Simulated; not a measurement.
# TiH₂ (singlet): from Hartree-Fock to the top rungs at angle H2–Ti1–H3 = 154.7°, def2-SVP

How much of the correlation energy of TiH₂ (singlet) does each wave-function method recover here?

Program: an electronic-structure code, Gaussian basis. Level of theory: def2-SVP, core rule «outside noble gas», up to 9 orbitals frozen. These are calculated values, not measurements.

The runs, in order: UHF; CCSD(T) on RHF; CCSD(T) on UHF; CISD; CCSDT(Q) on RHF; CCSDT(Q) on UHF; CASSCF and MRCISD+Q, 2 electrons in 2 orbitals; CASSCF and NEVPT2, 2 electrons in 2 orbitals; Full CI.

23 further runs of the same task are left out: 10 for a known fault of the program, 10 that didn't finish, 3 set aside as unsound or not needed.

## (1) What is computed

The geometry derives from a PBE0/def2-TZVP stationary point (not a proven minimum). One angle is set to the value named; bond lengths are kept.

3 atoms, charge 0, spin multiplicity 1.

Atoms are counted from 1 here; the program's logs count them from 0.

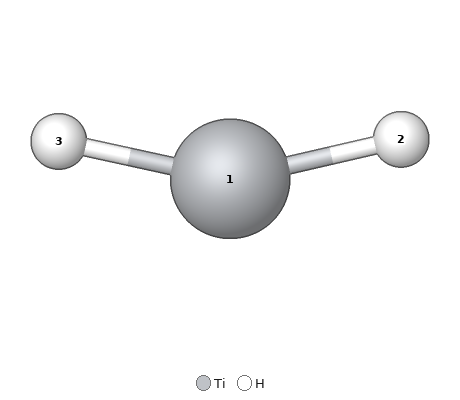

The geometry (titanium light grey, hydrogen white); atoms are numbered from 1 in the order of the file.

In the tables R marks a restricted determinant and U an unrestricted one; 'pair' is the active space of 2 electrons in 2 orbitals; energies count from the table's Hartree-Fock row.

## (2) UHF

Input file in.yaml:

```yaml
crystal:
  periodic: [false, false, false]
  atoms:
    - {symbol: Ti, position_ang: [-0.016350, 0.000000, 0.000000]}
    - {symbol: H, position_ang: [0.388221, 0.000000, -1.802556]}
    - {symbol: H, position_ang: [0.388221, 0.000000, 1.802556]}
basis:
  gaussian: {orbitals: def2-SVP}
magnetization: {spin_polarized: true, initial_magnetization: 0}
hamiltonian: {xc: hf}
output: {orbitals: {seedname: orbitals}}
```

The run is started by

```sh
> dft run in.yaml --threads 1 --pin off --events-out ev --progress --plain --max-ram 2393MiB
```

Standard output, shortened:

```text
Functional definition: HF
  name "HF"
  cite "Fock, Z. Phys. 61, 126 (1930) doi:10.1007/BF01340294"
  parent pbe
[...]
460 factors; integrals over basis functions are off by at most 8.6e-4 eV
[...]
mean field -23113.13050819 eV, -849.3918795336 hartree, gradient 5.9e-6 eV, S^2 0.988756; 7 other end points of the search recorded, 0 dependent functions left out
reference -23113.13050819 eV, -849.3918795336 hartree; 12, 12 occupied and 29, 29 virtual orbitals, 460 factors
Total energy: -23113.13050819 eV, -849.3918795336 hartree
```

Wall time 4.3 s (1 thread of Arm Neoverse V2, shared host).

From the report: ⟨S²⟩ of the determinant 0.989 (pure singlet: 0.00). The determinant is far from a pure spin state, so its energy mixes those of several spin states (harmless only where they are near-degenerate, as at dissociation).

The unrestricted solution breaks the spin symmetry, so the restricted determinant is unstable here.

## (3) CCSD(T) on RHF

in.yaml, as its differences from that of step 2:

```diff
@@ -8,4 +8,3 @@
   gaussian: {orbitals: def2-SVP}
-magnetization: {spin_polarized: true, initial_magnetization: 0}
-hamiltonian: {xc: hf}
-output: {orbitals: {seedname: orbitals}}
+magnetization: {spin_polarized: false}
+correlation: {method: ccsd_t, electrons: outside_noble_gas}
```

Same command.

Standard output, shortened:

```text
Functional definition: HF
  name "HF"
  cite "Fock, Z. Phys. 61, 126 (1930) doi:10.1007/BF01340294"
  parent pbe
[...]
460 factors; integrals over basis functions are off by at most 8.6e-4 eV
[...]
mean field -23112.04446477 eV, -849.3519681740 hartree, gradient 2.3e-6 eV, S^2 0.000000; 22 other end points of the search recorded, 0 dependent functions left out; unrestricted orbitals would lower it
[...]
determinant -23112.04446477 eV, -849.3519681740 hartree, with singles and doubles -23114.56510457 eV, -849.4445999781 hartree
determinant -23112.04383786 eV, -849.3519451355 hartree, with singles and doubles -23114.56302275 eV, -849.4445234724 hartree
determinant -23111.35299876 eV, -849.3265572665 hartree, with singles and doubles -23114.30642100 eV, -849.4350935323 hartree
[...]
determinant -23111.11329960 eV, -849.3177484850 hartree, with singles and doubles -23113.82046815 eV, -849.4172350943 hartree
determinant -23110.91546950 eV, -849.3104783629 hartree, with singles and doubles -23113.63680372 eV, -849.4104855510 hartree
determinant -23112.04383786 eV, -849.3519451355 hartree, with singles and doubles -23114.63756867 eV, -849.4472629847 hartree
unrestricted determinant -23113.13050553 eV, -849.3918794356 hartree, S^2 0.9888
9 core orbitals not correlated: weight in the atoms' cores, before any rotation towards them, 1.000 or more for the frozen orbitals, at most 0.000 for the correlated occupied ones
reference -23112.04446477 eV, -849.3519681740 hartree; 3, 3 occupied and 29, 29 virtual orbitals, 460 factors
second order -1.67837078 eV of doubles, -0.00000000 eV of singles
cycle   1  -2.59437059 eV  change   -1.8e-7 eV  update   6.0e-6
[...]
cycle  11  -2.59439166 eV  change   -2.3e-6 eV  update   1.9e-6
perturbative correction -0.10975211 eV, -0.0040333157 hartree
Total energy: -23114.74860854 eV, -849.4513436247 hartree
```

It took 7 s on 1 thread of Arm Neoverse V2, shared host.

From the report: correlation -2.7041 eV; T1 0.016; largest double amplitude 0.24.

## (4) CCSD(T) on UHF

in.yaml, as its differences from that of step 3:

```diff
@@ -8,3 +8,3 @@
   gaussian: {orbitals: def2-SVP}
-magnetization: {spin_polarized: false}
+magnetization: {spin_polarized: true, initial_magnetization: 0}
 correlation: {method: ccsd_t, electrons: outside_noble_gas}
```

Same command.

Standard output, shortened:

```text
Functional definition: HF
  name "HF"
  cite "Fock, Z. Phys. 61, 126 (1930) doi:10.1007/BF01340294"
  parent pbe
[...]
460 factors; integrals over basis functions are off by at most 8.6e-4 eV
[...]
mean field -23113.13050821 eV, -849.3918795342 hartree, gradient 2.3e-10 eV, S^2 0.988757; 44 other end points of the search recorded, 0 dependent functions left out
determinant -23113.13050821 eV, -849.3918795342 hartree, with singles and doubles -23115.43366872 eV, -849.4765191217 hartree
determinant -23113.13034010 eV, -849.3918733561 hartree, with singles and doubles -23115.43196265 eV, -849.4764564247 hartree
determinant -23113.07635646 eV, -849.3898894941 hartree, with singles and doubles -23115.28397919 eV, -849.4710181330 hartree
determinant -23113.06163221 eV, -849.3893483877 hartree, with singles and doubles -23115.40552171 eV, -849.4754847383 hartree
[...]
determinant -23112.04383786 eV, -849.3519451354 hartree, with singles and doubles -23114.54815500 eV, -849.4439770928 hartree
determinant -23111.35299876 eV, -849.3265572665 hartree, with singles and doubles -23114.28615692 eV, -849.4343488409 hartree
9 core orbitals not correlated: weight in the atoms' cores, before any rotation towards them, 0.999 or more for the frozen orbitals, at most 0.000 for the correlated occupied ones
reference -23113.13050821 eV, -849.3918795342 hartree; 3, 3 occupied and 29, 29 virtual orbitals, 460 factors
second order -1.58056460 eV of doubles, -0.00000000 eV of singles
cycle   1  -2.50638047 eV  change   -3.8e-6 eV  update   5.8e-6
[...]
cycle   9  -2.50641802 eV  change   -1.9e-6 eV  update   1.5e-6
perturbative correction -0.10417810 eV, -0.0038284744 hartree
WARN: the results are in doubt because among natural orbitals full CI differs from the method by +1.305 eV
Total energy: -23115.74110432 eV, -849.4878171718 hartree
In doubt: among natural orbitals full CI differs from the method by +1.305 eV
```

It took 34 s on 1 thread of Arm Neoverse V2, shared host.

From the report: ⟨S²⟩ of the determinant 0.989 (pure singlet: 0.00); correlation -2.6106 eV; T1 0.049; largest double amplitude 0.12. The determinant is far from a pure spin state, so its energy mixes those of several spin states (harmless only where they are near-degenerate, as at dissociation). Mind the lines of doubt at the end of the log.

## (5) CISD

in.yaml, as its differences from that of step 4:

```diff
@@ -8,3 +8,2 @@
   gaussian: {orbitals: def2-SVP}
-magnetization: {spin_polarized: true, initial_magnetization: 0}
-correlation: {method: ccsd_t, electrons: outside_noble_gas}
+correlation: {active_space: {ras: {orbitals: [3, 0, 29], electrons: 6, max_holes: 2, max_particles: 2}, fixed_orbitals: true}}
```

Launched as before.

Standard output, shortened:

```text
Functional definition: HF
  name "HF"
  cite "Fock, Z. Phys. 61, 126 (1930) doi:10.1007/BF01340294"
  parent pbe
[...]
460 factors; integrals over basis functions are off by at most 8.6e-4 eV
[...]
mean field -23112.04446477 eV, -849.3519681740 hartree, gradient 2.3e-6 eV, S^2 0.000000; 22 other end points of the search recorded, 0 dependent functions left out
reference -23112.04446477 eV, -849.3519681740 hartree; 12, 12 occupied and 29, 29 virtual orbitals, 460 factors
state -23114.40015745 eV, -849.4385382832 hartree
Total energy: -23114.40015745 eV, -849.4385382832 hartree
```

Run time: 1.8 s. Hardware: 1 thread of Arm Neoverse V2, shared host.

From the report: 2,798 determinants.

## (6) CCSDT(Q) on RHF

in.yaml, as its differences from that of step 5:

```diff
@@ -8,2 +8,3 @@
   gaussian: {orbitals: def2-SVP}
-correlation: {active_space: {ras: {orbitals: [3, 0, 29], electrons: 6, max_holes: 2, max_particles: 2}, fixed_orbitals: true}}
+magnetization: {spin_polarized: false}
+correlation: {method: ccsdt_q, electrons: outside_noble_gas}
```

The command is unchanged.

Standard output, shortened:

```text
Functional definition: HF
  name "HF"
  cite "Fock, Z. Phys. 61, 126 (1930) doi:10.1007/BF01340294"
  parent pbe
[...]
786 factors; integrals over basis functions are off by at most 1.5e-7 eV
[...]
mean field -23112.04448393 eV, -849.3519688779 hartree, gradient 1.2e-6 eV, S^2 0.000000; 22 other end points of the search recorded, 0 dependent functions left out; unrestricted orbitals would lower it
[...]
determinant -23112.04448393 eV, -849.3519688779 hartree, with singles and doubles -23114.56497763 eV, -849.4445953129 hartree
determinant -23112.04385742 eV, -849.3519458542 hartree, with singles and doubles -23114.56306100 eV, -849.4445248783 hartree
determinant -23111.35302083 eV, -849.3265580779 hartree, with singles and doubles -23114.30738777 eV, -849.4351290603 hartree
determinant -23111.11331831 eV, -849.3177491727 hartree, with singles and doubles -23113.83721487 eV, -849.4178505249 hartree
[...]
determinant -23112.04385742 eV, -849.3519458542 hartree, with singles and doubles -23114.63755799 eV, -849.4472625919 hartree
determinant -23111.35302083 eV, -849.3265580779 hartree, with singles and doubles -23114.45711417 eV, -849.4406314040 hartree
[...]
unrestricted determinant -23113.13036334 eV, -849.3918742104 hartree, S^2 0.9887
9 core orbitals not correlated: weight in the atoms' cores, before any rotation towards them, 1.000 or more for the frozen orbitals, at most 0.000 for the correlated occupied ones
reference -23112.04448393 eV, -849.3519688779 hartree; 3, 3 occupied and 29, 29 virtual orbitals, 786 factors
second order -1.67839544 eV of doubles, -0.00000000 eV of singles
cycle   1  -2.06748701 eV  change   -3.9e-1 eV  update   6.1e-2
[...]
cycle  12  -2.81356986 eV  change   -1.3e-7 eV  update   8.7e-8
perturbative correction -0.02119596 eV, -0.0007789370 hartree
WARN: these amplitudes may be one of several solutions (largest doubles amplitude 0.57, level shift 0.00 eV)
Total energy: -23114.87924974 eV, -849.4561446002 hartree
```

It took 13 s on 1 thread of Arm Neoverse V2, shared host.

From the report: correlation -2.8348 eV; T1 0.028; largest double amplitude 0.57. The report flags that the cluster equations may have other roots.

## (7) CCSDT(Q) on UHF

in.yaml, as its differences from that of step 6:

```diff
@@ -8,3 +8,3 @@
   gaussian: {orbitals: def2-SVP}
-magnetization: {spin_polarized: false}
+magnetization: {spin_polarized: true, initial_magnetization: 0}
 correlation: {method: ccsdt_q, electrons: outside_noble_gas}
```

Launched as before.

Standard output, shortened:

```text
Functional definition: HF
  name "HF"
  cite "Fock, Z. Phys. 61, 126 (1930) doi:10.1007/BF01340294"
  parent pbe
[...]
786 factors; integrals over basis functions are off by at most 1.5e-7 eV
[...]
mean field -23113.13052956 eV, -849.3918803187 hartree, gradient 1.3e-10 eV, S^2 0.988757; 44 other end points of the search recorded, 0 dependent functions left out
determinant -23113.13052956 eV, -849.3918803187 hartree, with singles and doubles -23115.43371233 eV, -849.4765207245 hartree
determinant -23113.13036119 eV, -849.3918741313 hartree, with singles and doubles -23115.43200690 eV, -849.4764580511 hartree
determinant -23113.06165326 eV, -849.3893491614 hartree, with singles and doubles -23115.40556416 eV, -849.4754862983 hartree
determinant -23113.05991494 eV, -849.3892852792 hartree, with singles and doubles -23115.40498720 eV, -849.4754650954 hartree
[...]
determinant -23112.04385742 eV, -849.3519458541 hartree, with singles and doubles -23114.54818562 eV, -849.4439782180 hartree
determinant -23111.35302083 eV, -849.3265580779 hartree, with singles and doubles -23114.28622719 eV, -849.4343514233 hartree
9 core orbitals not correlated: weight in the atoms' cores, before any rotation towards them, 0.999 or more for the frozen orbitals, at most 0.000 for the correlated occupied ones
reference -23113.13052956 eV, -849.3918803187 hartree; 3, 3 occupied and 29, 29 virtual orbitals, 786 factors
second order -1.58059456 eV of doubles, -0.00000000 eV of singles
cycle   1  -1.95310228 eV  change   -3.7e-1 eV  update   6.0e-2
[...]
cycle  68  -2.66759844 eV  change   -1.6e-8 eV  update   1.0e-7
perturbative correction -0.00525673 eV, -0.0001931811 hartree
WARN: the results are in doubt because among natural orbitals full CI differs from the method by +1.295 eV
Total energy: -23115.80338473 eV, -849.4901059345 hartree
In doubt: among natural orbitals full CI differs from the method by +1.295 eV
```

Wall time 56 s (1 thread of Arm Neoverse V2, shared host).

From the report: ⟨S²⟩ of the determinant 0.989 (pure singlet: 0.00); correlation -2.6729 eV; T1 0.054; largest double amplitude 0.16. The determinant is far from a pure spin state, so its energy mixes those of several spin states (harmless only where they are near-degenerate, as at dissociation). Mind the lines of doubt at the end of the log.

## (8) CASSCF and MRCISD+Q, 2 electrons in 2 orbitals

in.yaml, as its differences from that of step 7:

```diff
@@ -8,3 +8,2 @@
   gaussian: {orbitals: def2-SVP}
-magnetization: {spin_polarized: true, initial_magnetization: 0}
-correlation: {method: ccsdt_q, electrons: outside_noble_gas}
+correlation: {method: fic_mrcisd_q, electrons: outside_noble_gas, active_space: {window: {electrons: 2, orbitals: 2}}}
```

Launched as before.

Standard output, shortened:

```text
Functional definition: HF
  name "HF"
  cite "Fock, Z. Phys. 61, 126 (1930) doi:10.1007/BF01340294"
  parent pbe
[...]
460 factors; integrals over basis functions are off by at most 8.6e-4 eV
[...]
mean field -23112.04446477 eV, -849.3519681740 hartree, gradient 2.3e-6 eV, S^2 0.000000; 22 other end points of the search recorded, 0 dependent functions left out; unrestricted orbitals would lower it
reference -23112.04446477 eV, -849.3519681740 hartree; 12, 12 occupied and 29, 29 virtual orbitals, 460 factors
state -23112.49232125 eV, -849.3684265959 hartree
contracted CI cycle   1: correlation 0.00000000 eV, 0.0000000000 hartree, residual 1.06e1 eV
contracted CI cycle   2: correlation -1.98488640 eV, -0.0729432298 hartree, residual 1.97e0 eV
contracted CI cycle   3: correlation -2.08463079 eV, -0.0766087685 hartree, residual 9.22e-1 eV
[...]
contracted CI cycle  14: correlation -2.04770954 eV, -0.0752519374 hartree, residual 2.45e-2 eV
contracted CI cycle  15: correlation -2.04773904 eV, -0.0752530217 hartree, residual 2.21e-2 eV
contracted CI cycle  16: correlation -2.04775752 eV, -0.0752537010 hartree, residual 1.39e-2 eV
contracted CI cycle  17: correlation -2.04776408 eV, -0.0752539420 hartree, residual 7.88e-3 eV
contracted CI cycle  18: correlation -2.04776605 eV, -0.0752540142 hartree, residual 3.74e-3 eV
contracted CI cycle  19: correlation -2.04776647 eV, -0.0752540298 hartree, residual 1.60e-3 eV
contracted CI cycle  20: correlation -2.04776654 eV, -0.0752540324 hartree, residual 7.51e-4 eV
state -23112.40936421 eV, -849.3653779810 hartree; corrected -23114.72588923 eV, -849.4505087053 hartree
state -23112.49232125 eV, -849.3684265959 hartree; corrected -23114.83099354 eV, -849.4543712176 hartree
the orbitals are reached from a further start. From the first start the search ends at -23112.40935972 eV, -849.3653778160 hartree
Total energy: -23114.83099354 eV, -849.4543712176 hartree
```

Run time: 4.6 s. Hardware: 1 thread of Arm Neoverse V2, shared host.

From the report: 4 determinants; active occupations 1.48, 0.52.

## (9) CASSCF and NEVPT2, 2 electrons in 2 orbitals

in.yaml, as its differences from that of step 8:

```diff
@@ -8,2 +8,2 @@
   gaussian: {orbitals: def2-SVP}
-correlation: {method: fic_mrcisd_q, electrons: outside_noble_gas, active_space: {window: {electrons: 2, orbitals: 2}}}
+correlation: {method: sc_nevpt2, electrons: outside_noble_gas, active_space: {window: {electrons: 2, orbitals: 2}}}
```

The command is unchanged.

Standard output, shortened:

```text
Functional definition: HF
  name "HF"
  cite "Fock, Z. Phys. 61, 126 (1930) doi:10.1007/BF01340294"
  parent pbe
[...]
460 factors; integrals over basis functions are off by at most 8.6e-4 eV
[...]
mean field -23112.04446477 eV, -849.3519681740 hartree, gradient 2.3e-6 eV, S^2 0.000000; 22 other end points of the search recorded, 0 dependent functions left out; unrestricted orbitals would lower it
reference -23112.04446477 eV, -849.3519681740 hartree; 12, 12 occupied and 29, 29 virtual orbitals, 460 factors
state -23112.49232125 eV, -849.3684265959 hartree
state -23112.49232125 eV, -849.3684265959 hartree; corrected -23114.08248486 eV, -849.4268640308 hartree
state -23112.40936421 eV, -849.3653779810 hartree
state -23112.40936421 eV, -849.3653779810 hartree; corrected -23113.76277655 eV, -849.4151149669 hartree
state -23112.49232125 eV, -849.3684265959 hartree; corrected -23114.08248486 eV, -849.4268640308 hartree
the orbitals are reached from a further start. From the first start the search ends at -23112.40935972 eV, -849.3653778160 hartree
Total energy: -23114.08248486 eV, -849.4268640308 hartree
```

Wall time 4.3 s (1 thread of Arm Neoverse V2, shared host).

From the report: 4 determinants; active occupations 1.48, 0.52.

## (10) Full CI

in.yaml, as its differences from that of step 9:

```diff
@@ -8,2 +8,2 @@
   gaussian: {orbitals: def2-SVP}
-correlation: {method: sc_nevpt2, electrons: outside_noble_gas, active_space: {window: {electrons: 2, orbitals: 2}}}
+correlation: {method: fci, electrons: outside_noble_gas}
```

Launched as before.

Standard output, shortened:

```text
Functional definition: HF
  name "HF"
  cite "Fock, Z. Phys. 61, 126 (1930) doi:10.1007/BF01340294"
  parent pbe
[...]
786 factors; integrals over basis functions are off by at most 1.5e-7 eV
[...]
mean field -23112.04448393 eV, -849.3519688779 hartree, gradient 1.2e-6 eV, S^2 0.000000; 22 other end points of the search recorded, 0 dependent functions left out; unrestricted orbitals would lower it
[...]
determinant -23112.04448393 eV, -849.3519688779 hartree, with singles and doubles -23114.58755126 eV, -849.4454248788 hartree
determinant -23111.35302083 eV, -849.3265580779 hartree, with singles and doubles -23114.24629337 eV, -849.4328838825 hartree
determinant -23111.11331831 eV, -849.3177491727 hartree, with singles and doubles -23113.83370386 eV, -849.4177214976 hartree
determinant -23110.91549321 eV, -849.3104792342 hartree, with singles and doubles -23113.64646895 eV, -849.4108407417 hartree
determinant -23112.04448393 eV, -849.3519688779 hartree, with singles and doubles -23114.63888629 eV, -849.4473114060 hartree
determinant -23111.35302083 eV, -849.3265580779 hartree, with singles and doubles -23114.45703334 eV, -849.4406284336 hartree
unrestricted determinant -23113.13036115 eV, -849.3918741299 hartree, S^2 0.9887
9 core orbitals not correlated: weight in the atoms' cores, before any rotation towards them, 1.000 or more for the frozen orbitals, at most 0.000 for the correlated occupied ones
reference -23112.04448393 eV, -849.3519688779 hartree; 3, 3 occupied and 29, 29 virtual orbitals, 786 factors
state -23114.89210863 eV, -849.4566171557 hartree
Total energy: -23114.89210863 eV, -849.4566171557 hartree
```

Wall time 84 s (1 thread of Arm Neoverse V2, shared host); peak memory 0.68 GiB.

From the report: 6,153,966 determinants, symmetry A1.

## (11) How many determinants matter

Natural occupations of the FCI state about the gap (report; correlated orbitals 1 to 10): 1.953, 1.944, 0.865, 0.613, 0.361, 0.091, 0.062, 0.037, 0.015, 0.009. The count of effectively unpaired electrons, Σ n²(2 − n)², is 2.11; a single determinant of this spin has 0.

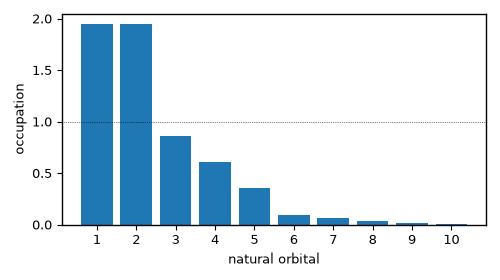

Natural occupations of the FCI state.

## (12) All levels against the top one

The yardstick is full CI for this spin, exact in this basis with these frozen cores. Rows without a time come out of other runs: HF, MP2 and CCSD of CCSD(T), CCSDT of CCSDT(Q), CASSCF and MRCISD of the multireference runs.

Differences are taken before rounding.

| method | energy from the lowest RHF (meV) | from FCI (meV) | time |
| --- | --- | --- | --- |
| RHF | 0.0 | +2847.6 |  |
| RMP2 | -1678.4 | +1169.3 |  |
| CISD | -2355.7 | +492.0 | 1.8 s |
| RCCSD | -2594.4 | +253.3 |  |
| RCCSD(T) | -2704.1 | +143.5 | 7 s |
| RCCSDT | -2813.6 | +34.1 |  |
| RCCSDT(Q) | -2834.8 | +12.9 | 13 s |
| FCI | -2847.6 | 0 | 84 s |

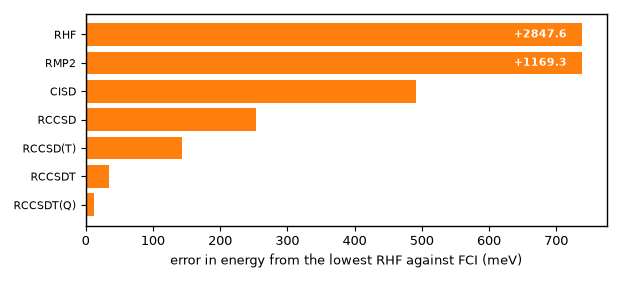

Deviations from FCI, method by method. Bars with a number in them are cut short.

Left out of the table: CASSCF pair, NEVPT2 pair, MRCISD pair, MRCISD+Q pair (the active space lost an orbital or holds another state than full CI finds).

Left out of the table: UHF, UMP2, UCCSD, UCCSD(T), UCCSDT, UCCSDT(Q) (another determinant or state than the rows shown).

The program flags RCCSDT(Q) as in doubt (see the logs), so those rows may rest on another solution; read them beside their warnings.

## (13) Summary of results

| quantity | value |
| --- | --- |
| FCI below the RHF energy | -2.8476 eV |
| RMP2 from FCI | +1169.3 meV |
| RCCSD from FCI | +253.3 meV |
| RCCSD(T) from FCI | +143.5 meV |
| RCCSDT(Q) from FCI | +12.9 meV |
| levels within 1 kcal/mol (43 meV) | RCCSDT, RCCSDT(Q) |
| T1 diagnostic | 0.016 |
| effectively unpaired electrons | 2.11 |

What this shows: RCCSD(T) misses by +143.5 meV, 5.0 % of the correlation energy. The occupations show strong static correlation (2.1 unpaired electrons where one determinant has 0). These misses are within one basis, not against nature.
